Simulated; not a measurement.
# C₂H₅AlO: one molecule under many settings

How do the results and run time of C₂H₅AlO respond when the settings are drawn wide?

The runs use an electronic-structure code, Gaussian basis; the settings change from run to run.

**1. The geometry**

An earlier PBE0-D4 in a triple-zeta def2 set relaxation fixed the geometry.

SMILES `C=[CH][AlH][OH]`, 9 atoms, charge 0, spin multiplicity 1.

Atoms are counted from 1 here; the program's logs count them from 0.

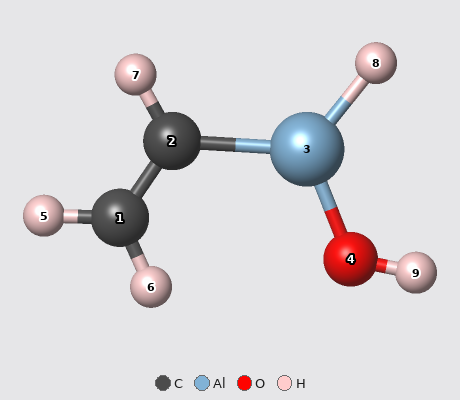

The geometry (carbon dark grey, aluminium light blue, oxygen red, hydrogen pink); atoms are numbered from 1 in the order of the file.

**2. LC-wPBE/def2-TZVPP**

This run has coordinates scaled by 0.92.

in.yaml reads:

```yaml
crystal:
  periodic: [false, false, false]
  atoms:
    - {symbol: C, position_ang: [0.292759, 1.187080, -0.887779]}
    - {symbol: C, position_ang: [0.568967, -0.006697, -0.796957]}
    - {symbol: Al, position_ang: [-0.083405, -0.994325, 0.530255]}
    - {symbol: O, position_ang: [-1.006075, -0.226277, 1.532002]}
    - {symbol: H, position_ang: [0.644093, 1.769720, -1.623017]}
    - {symbol: H, position_ang: [-0.303387, 1.639945, -0.224189]}
    - {symbol: H, position_ang: [1.172974, -0.387605, -1.501404]}
    - {symbol: H, position_ang: [0.180579, -2.415399, 0.729152]}
    - {symbol: H, position_ang: [-1.385083, -0.609131, 2.226206]}
basis:
  gaussian: {orbitals: def2-TZVPP}
hamiltonian: {xc: {name: LC-wPBE}}
output: {forces: true}
```

The run is started by

```
$ dft run in.yaml --threads 2 --pin off --events-out ev --progress --plain --max-ram 4352MiB
```

Log:

```text
Functional definition: LC-wPBE
  name "LC-wPBE"
  cite "Vydrov & Scuseria, J. Chem. Phys. 125, 234109 (2006) doi:10.1063/1.2409292"
  cite "Heyd & Scuseria, J. Chem. Phys. 120, 7274 (2004) doi:10.1063/1.1668634"
  cite "Ernzerhof & Perdew, J. Chem. Phys. 109, 3313 (1998) doi:10.1063/1.476928"
  cite "Perdew, Burke & Ernzerhof, Phys. Rev. Lett. 77, 3865 (1996) doi:10.1103/PhysRevLett.77.3865"
  parent pbe
  parameter omega = 0.4/bohr
  exchange = pbe_x_sr(omega) + exact_x_lr(omega)
  correlation = pbe_c
1075 factors; their error is unknown
365 factors; integrals over basis functions are off by at most 2.1e-5 eV
mean field evaluation 1: about -10787.2211 eV, gradient 6.9e1 eV
mean field evaluation 2: about -10788.4670 eV, gradient 6.6e1 eV
mean field evaluation 4: about -10795.3862 eV, gradient 2.2e0 eV
mean field evaluation 8: about -10795.3954 eV, gradient 1.3e-1 eV
mean field evaluation 16: about -10795.3810 eV, gradient 7.0e-5 eV
mean field -10795.38103087 eV, -396.7229355124 hartree, gradient 2.7e-5 eV, S^2 0.000000; 0 other end points of the search recorded, 0 dependent functions left out
the calculation of the forces begins
reference -10795.38103088 eV, -396.7229355126 hartree; 19, 19 occupied and 186, 186 virtual orbitals, 1075 factors
Total energy: -10795.38103088 eV, -396.7229355126 hartree
Atom 0 at     0.292759     1.187080    -0.887779 Å, force    -0.928838     4.176244    -0.371334 eV/Å
Atom 1 at     0.568967    -0.006697    -0.796957 Å, force     1.046637    -4.945691     0.514843 eV/Å
Atom 2 at    -0.083405    -0.994325     0.530255 Å, force     1.558057    -2.263055    -1.301372 eV/Å
Atom 3 at    -1.006075    -0.226277     1.532002 Å, force    -0.803190     4.403134    -0.639498 eV/Å
Atom 4 at     0.644093     1.769720    -1.623017 Å, force     1.320216     2.348061    -2.827339 eV/Å
Atom 5 at    -0.303387     1.639945    -0.224189 Å, force    -2.341762     1.913372     2.553958 eV/Å
Atom 6 at     1.172974    -0.387605    -1.501404 Å, force     2.309586    -1.450882    -2.694693 eV/Å
Atom 7 at     0.180579    -2.415399     0.729152 Å, force     0.382516    -2.197087     0.344309 eV/Å
Atom 8 at    -1.385083    -0.609131     2.226206 Å, force    -2.543222    -1.984097     4.421127 eV/Å
Dipole moment:    -0.028400    -0.043723     0.058213 e Å
```

It took 14 s on 2 threads of AMD EPYC, shared host; peak memory 0.3 GiB.

Largest force 5.473 eV/Å, dipole 0.38 D.

**3. PBE0-DH/pcseg-2**

Options: atoms shaken by 0.03 Å, the search for lower states set to full.

in.yaml reads:

```yaml
crystal:
  periodic: [false, false, false]
  atoms:
    - {symbol: C, position_ang: [0.354464, 1.290200, -0.964077]}
    - {symbol: C, position_ang: [0.638010, 0.000119, -0.886233]}
    - {symbol: Al, position_ang: [-0.067527, -1.086396, 0.575666]}
    - {symbol: O, position_ang: [-1.101584, -0.277094, 1.653584]}
    - {symbol: H, position_ang: [0.694429, 1.936556, -1.782395]}
    - {symbol: H, position_ang: [-0.314557, 1.827760, -0.283253]}
    - {symbol: H, position_ang: [1.253649, -0.437635, -1.636583]}
    - {symbol: H, position_ang: [0.184838, -2.646556, 0.765835]}
    - {symbol: H, position_ang: [-1.516162, -0.723925, 2.434342]}
basis:
  gaussian: {orbitals: pcseg-2}
hamiltonian: {xc: {name: PBE0-DH}}
scf: {lower_state_search: full}
output: {forces: true}
```

The command is unchanged.

Log:

```text
Functional definition: PBE0-DH
  name "PBE0-DH"
  cite "Brémond & Adamo, J. Chem. Phys. 135, 024106 (2011) doi:10.1063/1.3604569"
  cite "Perdew, Burke & Ernzerhof, Phys. Rev. Lett. 77, 3865 (1996) doi:10.1103/PhysRevLett.77.3865"
  parameter a = 1/2
  parameter c = 1/8
  exchange = (1 - a)*pbe_x + a*exact_x
  correlation = (1 - c)*pbe_c + c*(mp2_os + mp2_ss)
1152 factors; integrals over basis functions are off by at most 1.2e-3 eV
mean field evaluation 1: about -10782.6044 eV, gradient 6.4e1 eV
mean field evaluation 2: about -10782.7013 eV, gradient 6.4e1 eV
mean field evaluation 4: about -10790.4980 eV, gradient 8.8e0 eV
mean field evaluation 8: about -10790.6569 eV, gradient 3.7e-1 eV
mean field evaluation 16: about -10790.6573 eV, gradient 8.1e-5 eV
mean field -10790.65725730 eV, -396.5493400357 hartree, gradient 3.0e-6 eV, S^2 0.000000; 0 other end points of the search recorded, 0 dependent functions left out
8 core orbitals not correlated: weight in the atoms' cores, before any rotation towards them, 1.000 or more for the frozen orbitals, at most 0.000 for the correlated occupied ones
reference -10790.65728314 eV, -396.5493409852 hartree; 11, 11 occupied and 175, 175 virtual orbitals, 1152 factors
second order -21.19300685 eV of doubles, -0.00000000 eV of singles
the calculation of the forces begins
Total energy: -10793.30640900 eV, -396.6466945648 hartree
Atom 0 at     0.354464     1.290200    -0.964077 Å, force    -0.461080     1.192709    -0.513783 eV/Å
Atom 1 at     0.638010     0.000119    -0.886233 Å, force    -0.518317    -0.444545     1.098825 eV/Å
Atom 2 at    -0.067527    -1.086396     0.575666 Å, force    -0.099100     0.087924    -0.184477 eV/Å
Atom 3 at    -1.101584    -0.277094     1.653584 Å, force    -0.708815    -0.975093     1.532906 eV/Å
Atom 4 at     0.694429     1.936556    -1.782395 Å, force     0.082356    -0.360243     0.229232 eV/Å
Atom 5 at    -0.314557     1.827760    -0.283253 Å, force     0.338807    -0.479318     0.031451 eV/Å
Atom 6 at     1.253649    -0.437635    -1.636583 Å, force     0.486171    -0.132819    -0.566283 eV/Å
Atom 7 at     0.184838    -2.646556     0.765835 Å, force     0.030081     0.190364    -0.012915 eV/Å
Atom 8 at    -1.516162    -0.723925     2.434342 Å, force     0.849898     0.921021    -1.614956 eV/Å
Dipole moment:     0.018018    -0.110301     0.057165 e Å
```

Wall time 56 s (2 threads of AMD EPYC, shared host); peak memory 0.6 GiB.

Largest force 2.044 eV/Å, dipole 0.60 D.

**4. BLYP/ANO-RCC-VTZP**

in.yaml reads:

```yaml
crystal:
  periodic: [false, false, false]
  atoms:
    - {symbol: C, position_ang: [0.318216, 1.290304, -0.964978]}
    - {symbol: C, position_ang: [0.618442, -0.007279, -0.866258]}
    - {symbol: Al, position_ang: [-0.090658, -1.080788, 0.576364]}
    - {symbol: O, position_ang: [-1.093560, -0.245953, 1.665220]}
    - {symbol: H, position_ang: [0.700101, 1.923609, -1.764149]}
    - {symbol: H, position_ang: [-0.329768, 1.782549, -0.243684]}
    - {symbol: H, position_ang: [1.274971, -0.421310, -1.631961]}
    - {symbol: H, position_ang: [0.196282, -2.625434, 0.792556]}
    - {symbol: H, position_ang: [-1.505525, -0.662099, 2.419789]}
basis:
  gaussian: {orbitals: ANO-RCC-VTZP}
hamiltonian: {xc: {name: BLYP}}
output: {forces: true}
```

The command is unchanged.

Log:

```text
Functional definition: BLYP
  name "BLYP"
  cite "Becke, Phys. Rev. A 38, 3098 (1988) doi:10.1103/PhysRevA.38.3098"
  cite "Lee, Yang & Parr, Phys. Rev. B 37, 785 (1988) doi:10.1103/PhysRevB.37.785"
  parameter beta = 0.0042
  parameter a = 0.04918
  parameter b = 0.132
  parameter c = 0.2533
  parameter d = 0.349
  exchange = b88_x(beta = beta)
  correlation = lyp_c(a = a, b = b, c = c, d = d)
1288 factors; their error is unknown
mean field evaluation 1: about -10797.8885 eV, gradient 9.4e1 eV
mean field evaluation 2: about -10708.4143 eV, gradient 2.0e2 eV
mean field evaluation 4: about -10814.3694 eV, gradient 2.4e1 eV
mean field evaluation 8: about -10815.5783 eV, gradient 1.5e-1 eV
mean field evaluation 16: about -10815.5412 eV, gradient 4.9e-4 eV
mean field -10815.54117559 eV, -397.4638071658 hartree, gradient 2.2e-5 eV, S^2 0.000000; 0 other end points of the search recorded, 0 dependent functions left out
the calculation of the forces begins
reference -10815.54159362 eV, -397.4638225280 hartree; 19, 19 occupied and 175, 175 virtual orbitals, 1288 factors
Total energy: -10815.54159362 eV, -397.4638225280 hartree
Relativity: scalar
Atom 0 at     0.318216     1.290304    -0.964978 Å, force    -0.091644     0.461785    -0.057755 eV/Å
Atom 1 at     0.618442    -0.007279    -0.866258 Å, force     0.106981    -0.383922     0.002794 eV/Å
Atom 2 at    -0.090658    -1.080788     0.576364 Å, force     0.366017    -0.510744    -0.314605 eV/Å
Atom 3 at    -1.093560    -0.245953     1.665220 Å, force    -0.182397     0.520292     0.049182 eV/Å
Atom 4 at     0.700101     1.923609    -1.764149 Å, force     0.034722     0.104642    -0.091974 eV/Å
Atom 5 at    -0.329768     1.782549    -0.243684 Å, force    -0.061998     0.095619     0.050610 eV/Å
Atom 6 at     1.274971    -0.421310    -1.631961 Å, force     0.085647    -0.079927    -0.088471 eV/Å
Atom 7 at     0.196282    -2.625434     0.792556 Å, force     0.002707    -0.014064     0.002113 eV/Å
Atom 8 at    -1.505525    -0.662099     2.419789 Å, force    -0.260035    -0.193681     0.448107 eV/Å
Dipole moment:     0.004868    -0.071164     0.021969 e Å
```

Run time: 41 s. Hardware: 2 threads of AMD EPYC, shared host; peak memory 0.29 GiB.

Largest force 0.703 eV/Å, dipole 0.36 D.

**5. B3LYP/aug-pcseg-2**

This run has atoms shaken by 0.03 Å, a point charge of 2.00 e beside it, the search for lower states set to light.

in.yaml reads:

```yaml
crystal:
  periodic: [false, false, false]
  atoms:
    - {symbol: C, position_ang: [0.322733, 1.319104, -0.968409]}
    - {symbol: C, position_ang: [0.625203, -0.012189, -0.855462]}
    - {symbol: Al, position_ang: [-0.096263, -1.085036, 0.573195]}
    - {symbol: O, position_ang: [-1.097523, -0.246532, 1.656881]}
    - {symbol: H, position_ang: [0.733498, 1.894679, -1.794891]}
    - {symbol: H, position_ang: [-0.365957, 1.777203, -0.221901]}
    - {symbol: H, position_ang: [1.244631, -0.469932, -1.583001]}
    - {symbol: H, position_ang: [0.170704, -2.695088, 0.793120]}
    - {symbol: H, position_ang: [-1.539421, -0.592758, 2.459960]}
basis:
  gaussian: {orbitals: aug-pcseg-2, point_charges: [{charge: 2.00, position_ang: [6.145, -0.111, -0.779]}]}
hamiltonian: {xc: {name: B3LYP}}
scf: {lower_state_search: light}
```

Launched as before.

Log:

```text
Functional definition: B3LYP
  name "B3LYP"
  cite "Stephens, Devlin, Chabalowski & Frisch, J. Phys. Chem. 98, 11623 (1994) doi:10.1021/j100096a001"
  cite "Becke, Phys. Rev. A 38, 3098 (1988) doi:10.1103/PhysRevA.38.3098"
  cite "Lee, Yang & Parr, Phys. Rev. B 37, 785 (1988) doi:10.1103/PhysRevB.37.785"
  cite "Vosko, Wilk & Nusair, Can. J. Phys. 58, 1200 (1980) doi:10.1139/p80-159"
  parameter a0 = 0.2
  parameter ax = 0.72
  parameter ac = 0.81
  exchange = (1 - a0 - ax)*slater_x + ax*b88_x + a0*exact_x
  correlation = (1 - ac)*vwn_rpa_c + ac*lyp_c
1246 factors; their error is unknown
mean field evaluation 1: about -10789.0519 eV, gradient 8.4e1 eV
mean field evaluation 2: about -10714.5104 eV, gradient 1.7e2 eV
mean field evaluation 4: about -10802.6011 eV, gradient 1.6e1 eV
mean field evaluation 8: about -10803.3310 eV, gradient 1.1e0 eV
mean field evaluation 16: about -10803.3382 eV, gradient 6.1e-3 eV
mean field evaluation 32: about -10803.1157 eV, gradient 2.9e0 eV
a density is far from that of the atoms, so the factors are made again for it
1924 factors; integrals over basis functions are off by at most 6.4e-4 eV
mean field -10803.33839162 eV, -397.0153631263 hartree, gradient 2.2e-5 eV, S^2 0.000000; 0 other end points of the search recorded, 0 dependent functions left out
reference -10803.33898471 eV, -397.0153849220 hartree; 19, 19 occupied and 284, 284 virtual orbitals, 1924 factors
Total energy: -10803.33898471 eV, -397.0153849220 hartree
```

Run time: 2 min. Hardware: 2 threads of AMD EPYC, shared host; peak memory 1.2 GiB.

**6. PBE/def2-SVPD**

Options: charge -1, multiplicity 2, a grid of angular degree 11, relativity set to none, the search for lower states set to light.

in.yaml reads:

```yaml
crystal:
  periodic: [false, false, false]
  atoms:
    - {symbol: C, position_ang: [0.318216, 1.290304, -0.964978]}
    - {symbol: C, position_ang: [0.618442, -0.007279, -0.866258]}
    - {symbol: Al, position_ang: [-0.090658, -1.080788, 0.576364]}
    - {symbol: O, position_ang: [-1.093560, -0.245953, 1.665220]}
    - {symbol: H, position_ang: [0.700101, 1.923609, -1.764149]}
    - {symbol: H, position_ang: [-0.329768, 1.782549, -0.243684]}
    - {symbol: H, position_ang: [1.274971, -0.421310, -1.631961]}
    - {symbol: H, position_ang: [0.196282, -2.625434, 0.792556]}
    - {symbol: H, position_ang: [-1.505525, -0.662099, 2.419789]}
basis:
  gaussian: {orbitals: def2-SVPD, final_grid: {core_spheres: 5, valence_spheres: 4, degree: 11}}
total_charge: -1
magnetization: {spin_polarized: true, initial_magnetization: 1}
hamiltonian: {xc: {name: PBE}, pseudopotentials: {relativity: none}}
scf: {lower_state_search: light}
```

The command is unchanged.

Log:

```text
Functional definition: PBE
  name "PBE"
  cite "Perdew, Burke & Ernzerhof, Phys. Rev. Lett. 77, 3865 (1996) doi:10.1103/PhysRevLett.77.3865"
  parent pbe
  parameter kappa = 0.804
  parameter beta = 0.06672455060314922
  exchange = pbe_x(kappa = kappa, mu = beta*pi^2/3)
  correlation = pbe_c(beta = beta)
1072 factors; their error is unknown
mean field evaluation 1: about -10776.1005 eV, gradient 4.2e1 eV
mean field evaluation 2: about -10688.8232 eV, gradient 1.1e2 eV
mean field evaluation 4: about -10784.3688 eV, gradient 1.7e1 eV
mean field evaluation 8: about -10785.9775 eV, gradient 2.8e-1 eV
mean field evaluation 16: about -10785.9370 eV, gradient 1.2e-3 eV
mean field evaluation 32: about -10785.5951 eV, gradient 3.7e0 eV
mean field -10785.93700547 eV, -396.3758739803 hartree, gradient 9.6e-6 eV, S^2 0.755191; 4 other end points of the search recorded, 0 dependent functions left out
reference -10785.93705323 eV, -396.3758757355 hartree; 20, 19 occupied and 107, 108 virtual orbitals, 1072 factors
Total energy: -10785.93705323 eV, -396.3758757355 hartree
```

Wall time 21 s (2 threads of AMD EPYC, shared host); peak memory 0.29 GiB.

⟨S²⟩ 0.755.

[end of part 1 of 2]
